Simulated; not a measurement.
## Single-point calculation of CoPS3

CoPS3 (C2/m, 10 atoms in the cell), computed with DFT PBE+D3(BJ), scalar-relativistic, plane waves, PAW, no spin polarisation.

The structure derives from a Materials Project entry. Figures and captions count atoms from 1; the log counts them from 0 in places.

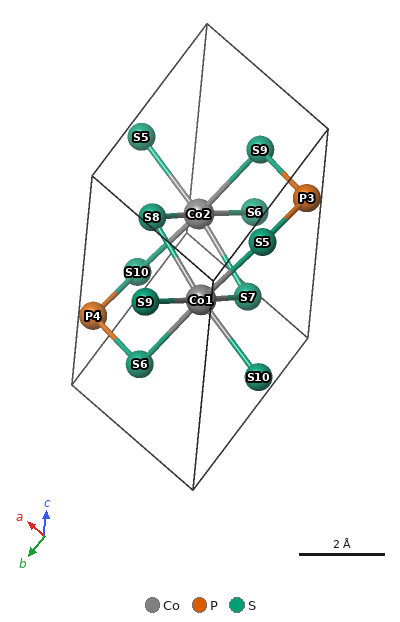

Figure 1. The structure (ball-and-stick view of the cell of the calculation, seen at an oblique angle; bonded neighbours outside the cell are drawn too; atoms are numbered from 1 in the order of the input). Near neighbours in the crystal (not all of them lie inside the picture): Co has 6 S at 2.31 to 2.33 Å; P has 1 P at 2.17 Å and 3 S at 2.08 Å; S has 2 Co at 2.31 to 2.33 Å and 1 P at 2.08 Å.

## Input file
```yaml
crystal:
  lattice:
    - [2.8564409356, -4.9513297441, -0.0011641711]
    - [2.8564409356, 4.9513297441, -0.0011641711]
    - [-1.912884596, 0.0, 5.9362395369]
  atoms:
    - { symbol: Co, position: [0.3332385379, 0.6667614621, 0.5] }
    - { symbol: Co, position: [0.6667614621, 0.3332385379, 0.5] }
    - { symbol: P, position: [0.0630086792, 0.0630086792, 0.6831810926] }
    - { symbol: P, position: [0.9369913208, 0.9369913208, 0.3168189074] }
    - { symbol: S, position: [0.0806459602, 0.4395568073, 0.7384599009] }
    - { symbol: S, position: [0.5604431927, 0.9193540398, 0.2615400991] }
    - { symbol: S, position: [0.2771340992, 0.2771340992, 0.2601774463] }
    - { symbol: S, position: [0.7228659008, 0.7228659008, 0.7398225537] }
    - { symbol: S, position: [0.4395568073, 0.0806459602, 0.7384599009] }
    - { symbol: S, position: [0.9193540398, 0.5604431927, 0.2615400991] }
basis:
  ecutwfc: 420
  ecutrho_ratio: 4
kpoints:
  mp_grid: { grid: [8, 8, 6] }
hamiltonian:
  xc: pbe
  dispersion: d3bj
scf:
  occupations: { method: gaussian, width: 0.05 }
output:
  forces: true
  stress: true
  eigenvalues: true
```

Hardware: 8 threads of Intel Xeon @ 2.70GHz, 189 GiB of memory available, shared host.

Launch command:
```bash
dft run input.yaml --threads 8 --pin off --max-ram 22528MiB --backend cpu --events-out ev --progress --plain --runs-dir out
```

## Output
```
Engine: dft, x86_64-unknown-linux-gnu
Pseudopotentials: kind: paw
Pseudopotential: Co, paw, valence charge 17, recommended cutoff 420 eV (normal), Co.paw
Pseudopotential: P, paw, valence charge 5, recommended cutoff 420 eV (normal), P.paw
Pseudopotential: S, paw, valence charge 6, recommended cutoff 420 eV (normal), S.paw
Functional definition: PBE
  parameter kappa = 0.804
  parameter beta = 0.06672455060314922
  exchange = pbe_x(kappa = kappa, mu = beta*pi^2/3)
  correlation = pbe_c(beta = beta)
Crystal: 10 atoms, lattice volume = 167.893 Å³
Basis set: ecut = 420 eV, 3291 PW (Γ), exchange–correlation on 80×80×90 points (8 copies of the dense FFT grid, shifted against one another)
Bands: 50, of which v1, the nominal top of the filled ones, is band 40 counted from 1 (39 counted from 0)
Symmetry: 4 space group operations
Space group: C2/m (ITA 12), of the structure as read, at distance tolerance 5.5e-5 Å
k-points: 114 of 384
Non-local potential: Co, projectors of the file, l = 0: 3, l = 1: 2, l = 2: 3, l = 3: 1
Non-local potential: P, projectors of the file, l = 0: 2, l = 1: 2, l = 2: 2
Non-local potential: S, projectors of the file, l = 0: 2, l = 1: 2, l = 2: 2
PAW form: soft (Blöchl's): semilocal exchange-correlation on the pseudo side does not see the compensation charge
PAW one-centre angular grid: Co, 590 points (default); XC on 64 Gauss nodes
PAW one-centre angular grid: P, 110 points (default); XC on 64 Gauss nodes
PAW one-centre angular grid: S, 110 points (default); XC on 64 Gauss nodes
Initial density: superposition of atomic densities (neutral atoms: chi_scale 0, normalization atom), corrected by the library's trained network
Initial wavefunctions: pseudopotential atomic-orbital guess
Functional: x = pbe(κ = 0.804, μ = 0.2195149727645171), c = pbe(β = 0.06672455060314922)
SCF iter   1: F=—  HF=-17181.642393 eV  |F-HF|=—  |Δ(HF+E_count)|=         —  Δρ=6.06e-3  dr2=5.82e-2  ethr=1.77e-3  ⟨swp⟩=9.4  Hψ=29031  notcnv=0  defer=49
preconditioner: auto → LDOS  [metal: Δε(μ)=0.004 eV  Ē_g=8.300 eV  σ=0.050 eV  W_gap=0.04  n_scr=38 (ndim 8)  ℏωp=22.9 eV  f_vac=0.017  D(μ)=4.13/eV (n_scr^D=20)  β→1.0]
SCF iter   2: F=—  HF=-17181.634896 eV  |F-HF|=—  |Δ(HF+E_count)|=   7.50e-3  Δρ=6.54e-3  dr2=5.00e-2  ethr=7.28e-5  ⟨swp⟩=2.8  Hψ=12707  notcnv=0  defer=489
SCF iter   3: F=—  HF=-17181.627948 eV  |F-HF|=—  |Δ(HF+E_count)|=   6.95e-3  Δρ=9.96e-4  dr2=3.63e-3  ethr=6.25e-5  ⟨swp⟩=2.0  Hψ=8479  notcnv=0  defer=489
SCF iter   4: F=—  HF=-17181.627333 eV  |F-HF|=—  |Δ(HF+E_count)|=   6.15e-4  Δρ=8.87e-4  dr2=1.28e-3  ethr=4.53e-6  ⟨swp⟩=3.2  Hψ=10737  notcnv=0  defer=489
SCF iter   5: F=—  HF=-17181.627210 eV  |F-HF|=—  |Δ(HF+E_count)|=   1.23e-4  Δρ=6.42e-4  dr2=5.19e-4  ethr=1.60e-6  ⟨swp⟩=1.7  Hψ=5924  notcnv=0  defer=489
SCF iter   6: F=—  HF=-17181.627155 eV  |F-HF|=—  |Δ(HF+E_count)|=   5.55e-5  Δρ=1.59e-4  dr2=4.36e-5  ethr=6.49e-7  ⟨swp⟩=2.4  Hψ=7325  notcnv=0  defer=489
SCF iter   7: F=—  HF=-17181.627255 eV  |F-HF|=—  |Δ(HF+E_count)|=   1.01e-4  Δρ=2.98e-5  dr2=1.22e-6  ethr=5.45e-8  ⟨swp⟩=2.1  Hψ=8090  notcnv=0  defer=489
SCF iter   8: F=-17181.627256 eV  HF=-17181.627256 eV  |F-HF|=5.21e-8  |Δ(HF+E_count)|=   2.67e-7  Δρ=5.94e-6  dr2=8.84e-8  ethr=1.25e-10  ⟨swp⟩=10.9  Hψ=33415  notcnv=0
SCF 1 converged in 8 iterations: F = -17181.627256 eV  dr2 = 8.84e-8
  greatest PAW one-centre occupation: 1.000 electrons in one spin orbital (limit 2), on the Co atom at site 1 (counted from 0), in its partial waves of l = 1
SCF converged after 8 iterations
Free energy (F): -17181.627256 eV
Harris-Foulkes:  -17181.627256 eV  (|F-HF|=5.21e-8)
Internal energy: -17181.621552 eV  (E = F + TS)
E sigma→0 (E₀):  -17181.624404 eV
Entropy (-TS):   -0.005704 eV (-0.570 meV/atom)
Fermi energy:    9.382958 eV
--- Per-component energies (eV) ---
  E_band       = -731.279577
  E_kinetic    = 1697.334191
  E_local      = -10886.646047  (includes V_loc(G=0)·N_el)
  E_nonlocal   = 1155.637797
  E_hartree    = 4694.640826
  E_xc         = -1025.725806
  E_vxc        = -1059.598098  (∫ρ·V_xc dr)
  E_paw        = -7773.963899  (= ΣΔE_a)
  E_vpaw       = -1027.302637  (= ΣTr[D̂ρ^β])
  E_aug_tail   = 0.000147  (compensation charges beyond the density's cutoff)
  E_ewald      = -5039.362584
  E_disp       = -3.536177  (pairwise vdW)
  E_smearing   = -0.005704  (= −TS)
  E_closure    = 0.000000  (closes the sum)
  Σ components = -17181.627256   (vs F -17181.627256, Δ=0.00e0)
--- Forces (eV/Å), atoms counted from 1 ---
  atom   1  Co     0.00000000     0.02016799     0.00000000
  atom   2  Co    -0.00000000    -0.02016799    -0.00000000
  atom   3  P      0.04234200     0.00000000     0.30013211
  atom   4  P     -0.04234200    -0.00000000    -0.30013211
  atom   5  S      0.10553900     0.15609563    -0.25812409
  atom   6  S     -0.10553900     0.15609563     0.25812409
  atom   7  S      0.26601999    -0.00000000     0.24188439
  atom   8  S     -0.26601999     0.00000000    -0.24188439
  atom   9  S      0.10553900    -0.15609563    -0.25812409
  atom  10  S     -0.10553900    -0.15609563     0.25812409
  max |Σ_I F_I| component: 2.78e-17 eV/Å
--- Stress (GPa, compression-positive) ---
        0.346395      -0.000000      -0.003775
       -0.000000      -0.073173      -0.000000
       -0.003775      -0.000000      -1.114385
  P = ⅓ Tr σ = -0.2804 GPa (-2.804 kbar)
--- Band table (eV; the first three rows and the last of 114) ---
  k-point 0: bands = ["-85.6970", "-85.6964", "-49.0419", "-49.0412", "-48.9972", "-48.9934", "-48.9924", "-48.9883", "-8.1106", "-6.3060", "-4.6330", "-4.6197", "-4.4490", "-4.4352", "-2.5248", "-0.1836", "1.3701", "1.8514", "2.0392", "2.1811", "2.3892", "3.0516", "4.4124", "5.1722", "5.4227", "5.4791", "5.4844", "5.5278", "6.2617", "6.2795", "7.2755", "7.2993", "7.3079", "7.7702", "7.7779", "8.0352", "8.1386", "8.1958", "8.2173", "9.3900", "9.6457", "10.0537", "10.1237", "10.6817", "10.8351", "11.8521", "12.0132", "12.5269", "13.2234", "13.7682"]
  k-point 1: bands = ["-85.6970", "-85.6964", "-49.0419", "-49.0412", "-48.9972", "-48.9934", "-48.9924", "-48.9883", "-8.0755", "-6.3822", "-4.6343", "-4.6188", "-4.4473", "-4.4362", "-2.4933", "-0.1925", "1.5373", "1.8833", "1.9677", "2.2638", "2.3529", "3.0500", "4.4025", "5.1474", "5.3531", "5.4054", "5.5941", "5.7240", "6.1219", "6.2278", "6.7668", "7.2766", "7.2802", "7.7721", "7.7723", "8.1386", "8.1834", "8.2080", "8.2710", "9.4626", "9.5848", "10.0950", "10.1179", "10.6681", "10.9508", "11.9326", "12.0032", "12.4536", "13.4241", "13.6399"]
  k-point 2: bands = ["-85.6970", "-85.6964", "-49.0419", "-49.0412", "-48.9972", "-48.9934", "-48.9924", "-48.9883", "-7.9966", "-6.5393", "-4.6356", "-4.6170", "-4.4453", "-4.4381", "-2.4349", "-0.2078", "1.8429", "1.9646", "1.9865", "2.2633", "2.3618", "3.0456", "4.4054", "5.1099", "5.3919", "5.3932", "5.4550", "5.6086", "6.0768", "6.2156", "6.2402", "7.2234", "7.2299", "7.7627", "7.7792", "8.1384", "8.1783", "8.2230", "8.3896", "9.4489", "9.6079", "10.1050", "10.1521", "10.6957", "11.0766", "11.9529", "12.1032", "12.5249", "13.3629", "13.5944"]
  k-point 113: bands = ["-85.6967", "-85.6966", "-49.0416", "-49.0416", "-48.9975", "-48.9921", "-48.9919", "-48.9897", "-7.5267", "-6.2173", "-5.6874", "-4.9885", "-4.8808", "-4.7346", "-1.4370", "-0.0995", "2.0867", "2.1582", "2.6408", "3.1763", "3.5141", "4.1932", "4.5152", "4.5470", "4.6734", "5.0069", "5.1493", "5.2745", "5.6285", "5.7553", "6.0469", "6.5032", "6.6146", "7.5032", "7.7480", "7.9095", "8.1669", "8.3372", "8.4836", "9.0833", "9.4432", "9.9415", "9.9550", "10.7225", "11.2395", "11.8016", "12.5156", "12.7018", "12.8861", "13.1468"]
```

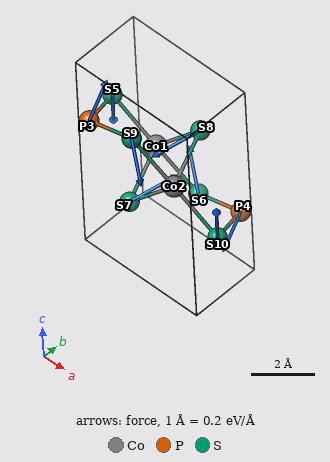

Figure 2. Forces on the atoms as blue arrows (ball-and-stick view of the cell of the calculation, seen slightly off an axis; atoms are numbered from 1 in the order of the input); the smallest are left out. The largest act on S7, S8 (0.36 eV/Å); S5, S6, S9, S10 (0.32 eV/Å); P3, P4 (0.30 eV/Å). The geometry is not a stationary point of this energy.

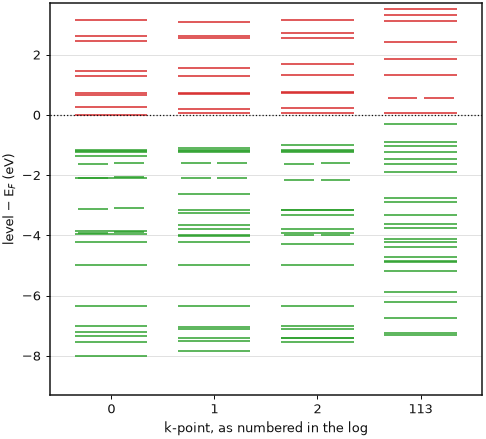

Figure 3. Kohn–Sham levels near the Fermi level (dotted) at the few k-points that the log prints; levels within 0.02 eV of each other stand side by side. The system is metallic on the full mesh.

## Results in brief

```csv
quantity,value
outcome,converged
space group (tolerance 0.01 Å),C2/m (12)
electrons treated,80
free energy,−17181.6273 eV
Fermi energy,9.383 eV
gap on the k-point mesh,none (metallic)
pressure,−0.28 GPa
largest force (length of the vector),0.360 eV/Å
wall time,10 s (CPU time 73 s)
peak memory,1.2 GiB
```

The run has no spin polarisation, so a magnetic state may lie lower.
